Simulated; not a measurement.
**Single-point calculation of C$_{2}$H$_{8}$Cl$_{3}$Si$_{2}$**

The run: single-point calculation of C$_{2}$H$_{8}$Cl$_{3}$Si$_{2}$, multiplicity 2. Method and program: UKS PBE0-D4/def2-TZVPP.

The geometry is the product side of a reaction. The reaction was set up to form H1–Si5 and to break H1–Si2 (atoms counted from 1 in the order of the input); sticks are drawn by distance alone. The geometry comes from this level: PBE0-D4/def2-TZVP.

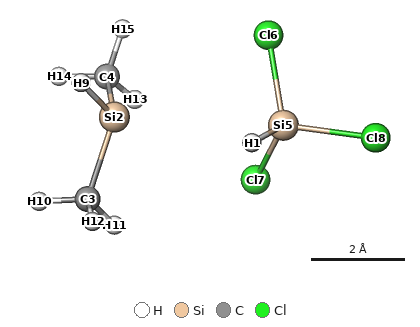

**Figure 1.** The structure (ball-and-stick view, seen at a tilt; atoms are numbered from 1 in the order of the input).

Input file
```yaml
crystal:
  periodic: [false, false, false]
  atoms:
    - {symbol: H, position_ang: [2.410927, 0.111173, 1.208249]}
    - {symbol: Si, position_ang: [-0.380558, -1.039886, -0.138082]}
    - {symbol: C, position_ang: [0.182585, -1.040534, -1.925613]}
    - {symbol: C, position_ang: [-1.994430, -0.123415, 0.110201]}
    - {symbol: Si, position_ang: [1.789013, 1.391889, 1.560639]}
    - {symbol: Cl, position_ang: [0.295602, 1.135274, 2.914707]}
    - {symbol: Cl, position_ang: [1.070461, 2.326586, -0.100669]}
    - {symbol: Cl, position_ang: [3.200155, 2.601527, 2.394825]}
    - {symbol: H, position_ang: [-0.477318, -2.435959, 0.385469]}
    - {symbol: H, position_ang: [-0.563645, -1.523711, -2.565050]}
    - {symbol: H, position_ang: [0.327830, -0.019608, -2.285242]}
    - {symbol: H, position_ang: [1.124939, -1.579957, -2.040280]}
    - {symbol: H, position_ang: [-1.895538, 0.922267, -0.189102]}
    - {symbol: H, position_ang: [-2.791613, -0.576493, -0.488388]}
    - {symbol: H, position_ang: [-2.298507, -0.149254, 1.158235]}
basis:
  gaussian: {orbitals: def2-TZVPP}
magnetization: {spin_polarized: true, initial_magnetization: 1}
hamiltonian: {xc: pbe0, dispersion: d4}
output: {orbitals: {seedname: orbitals}}
```

Machine: 4 CPU threads and a GPU, shared host.

Run as:
```bash
dft run in.yaml --threads 4 --pin off --events-out ev --progress --plain --max-ram 66560MiB --backend cuda --devices 0, --max-vram 37GiB
```

Log
```
Functional definition: PBE0
  name "PBE0"
  cite "Adamo & Barone, J. Chem. Phys. 110, 6158 (1999) doi:10.1063/1.478522"
  cite "Perdew, Burke & Ernzerhof, Phys. Rev. Lett. 77, 3865 (1996) doi:10.1103/PhysRevLett.77.3865"
  parent pbe
  parameter a = 0.25
  parameter kappa = 0.804
  parameter beta = 0.06672455060314922
  exchange = (1 - a)*pbe_x(kappa = kappa, mu = beta*pi^2/3) + a*exact_x
  correlation = pbe_c(beta = beta)
2389 factors; their error is unknown
mean field evaluation 1: about -55501.8301 eV, gradient 4.7e1 eV
mean field evaluation 2: about -55498.3880 eV, gradient 5.1e1 eV
mean field evaluation 4: about -55511.8465 eV, gradient 1.5e0 eV
mean field evaluation 8: about -55511.8568 eV, gradient 4.2e-2 eV
mean field evaluation 16: about -55511.9777 eV, gradient 1.8e-4 eV
mean field -55511.97773934 eV, -2040.0275545508 hartree, gradient 2.3e-5 eV, S^2 0.752406; 0 other end points of the search recorded, 0 dependent functions left out
reference -55511.97778156 eV, -2040.0275561023 hartree; 50, 49 occupied and 334, 335 virtual orbitals, 2389 factors
Total energy: -55512.41995712 eV, -2040.0438057545 hartree
```

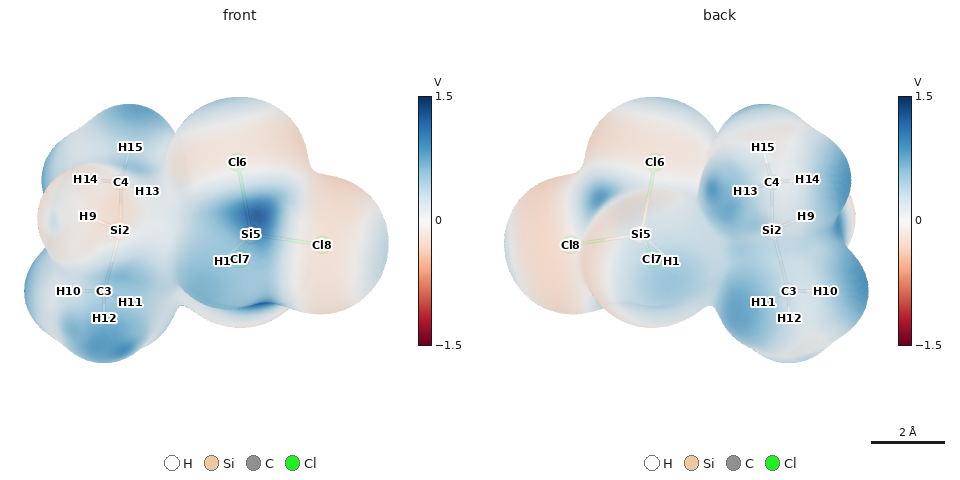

**Figure 2.** The molecular electrostatic potential painted on the density surface at 0.002 e/bohr³, seen at a tilt and from behind; the colour scale runs from red (negative) to blue (positive).

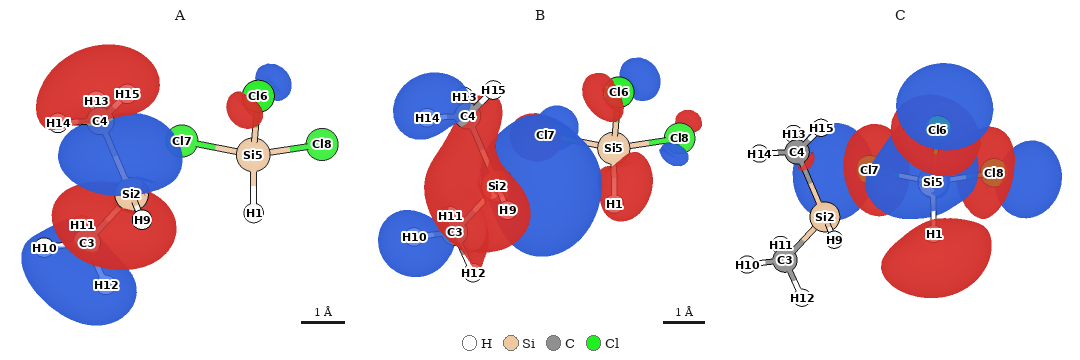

**Figure 3.** Three frontier orbitals at ±0.06 Å⁻³ᐟ² (blue and red are the two phases). A is the HOMO−1 (α) (−9.03 eV). By Hirshfeld shares it lies mainly on C4 (30 %), C3 (25 %) and Si2 (25 %). B is the HOMO (α) (−5.60 eV). By Hirshfeld shares it lies mainly on Si2 (60 %). C is the LUMO (α) (−0.05 eV). By Hirshfeld shares it lies mainly on Si5 (30 %), Cl6 (20 %), Cl7 (20 %), Cl8 (15 %) and H1 (10 %). The HOMO–LUMO gap is 5.55 eV between the orbital energies.

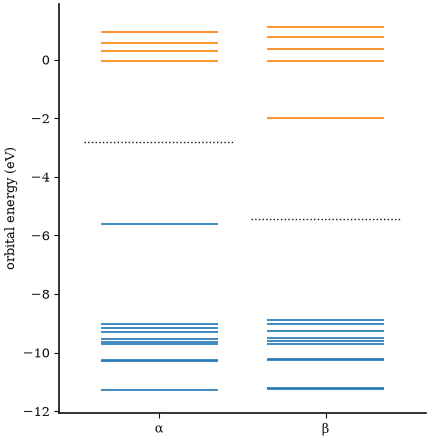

**Figure 4.** Orbital energies near the frontier for α and β spins; the dotted line parts filled from empty levels, and levels within 0.02 eV of each other stand side by side. α: highest filled −5.60 eV, lowest empty −0.05 eV, 5.55 eV apart; β: highest filled −8.90 eV, lowest empty −1.98 eV, 6.92 eV apart.

Results in brief

| quantity | value |
| --- | --- |
| outcome | converged |
| total energy | −55512.4200 eV |
| mean-field energy | −55511.9778 eV |
| dispersion energy | −0.4422 eV |
| ⟨S²⟩ | 0.752 |
| SCF solution under orbital rotations | stable |
| HOMO (either spin) | −5.60 eV |
| LUMO (either spin) | −1.98 eV |
| wall time | 5.5 s (CPU time 6.1 s) |
| peak memory | 0.97 GiB |

Hardware: one NVIDIA H100 GPU, with 4 threads of AMD EPYC 7R13. The machine and GPU were shared, and the program was a development build.
